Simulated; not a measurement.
# V vacancy in Li₃VO₄: how the atoms around it move

A V vacancy in Li₃VO₄, a crystal with space group Pmn2₁: charge state −1, in a supercell of 63 atoms whose total spin moment was set to 2 μB. The atoms were relaxed with PBEsol.

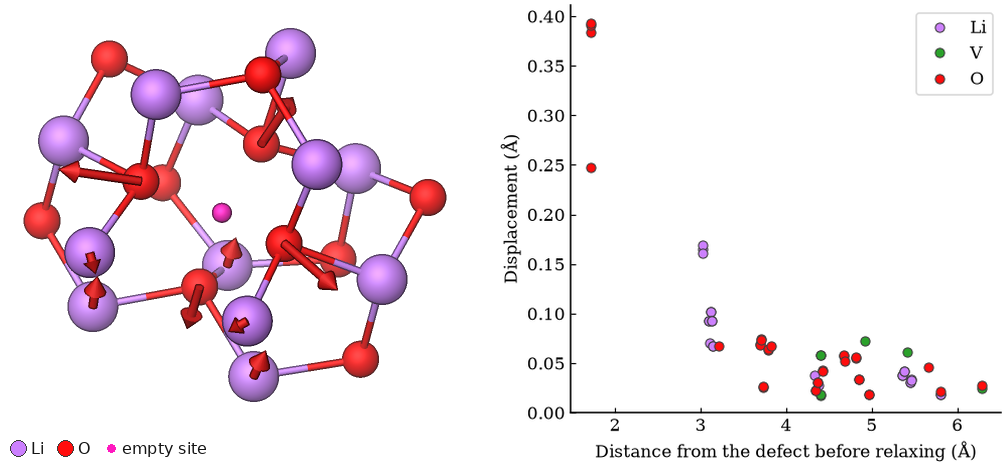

Left: the surroundings of the defect before relaxing, with arrows 4 times as long as the displacements. Right: how far each atom moves.

The nearest neighbours of the empty site are four O. Their distance from it grows from 1.71 to 2.06 Å on average. They don't all do so alike: afterwards they lie between 1.96 and 2.10 Å away. The largest displacement is 0.39 Å; beyond 4.8 Å, half the shortest distance between a defect and its periodic image, no atom moves by more than 0.08 Å.

Run time: 3.7 min on 4 threads of Arm Neoverse V1, shared host (relaxation of atoms, PBEsol, spin-polarised, Li24V7O32, 63 atoms, charge -1, k-mesh 1×1×1, cutoff 420 eV).
